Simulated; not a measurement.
# The band structure of LiBr

LiBr in the hexagonal space group P6₃mc, a = 4.046 Å and c = 6.483 Å. These bands were taken from an LDA calculation by the program (a plane-wave cutoff of 420 eV and 6 × 6 × 4 k-points). Dots are the computed points. Zero is the top of the valence band.

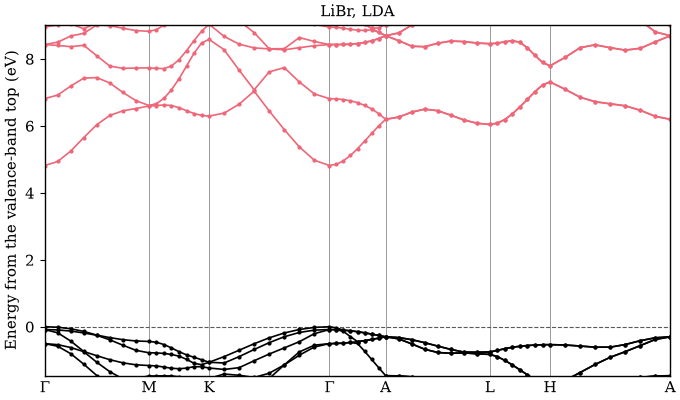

**Where on the path does the valence band peak?** At Γ.

**Where is the bottom of the conduction band?** At Γ.

**Is the gap on this path direct, and how large is it?** Direct, 4.82 eV.

LDA as a rule gives too small a gap, so the measured one is probably larger. Spin–orbit coupling isn't included. This is not the usual form of LiBr, which has the space group Fm3̄m.

Wall times of the underlying runs (LDA, LiBr, 4 atoms, k-mesh 6×6×4, cutoff 420 eV), all on 2 threads of Arm Neoverse V2, shared host:

| run | dense mesh | wall time |
| --- | --- | --- |
| cell relaxation | – | 5.2 s |
| SCF, dense-mesh levels and bands, from a saved state | 18×18×10 | 15 s |
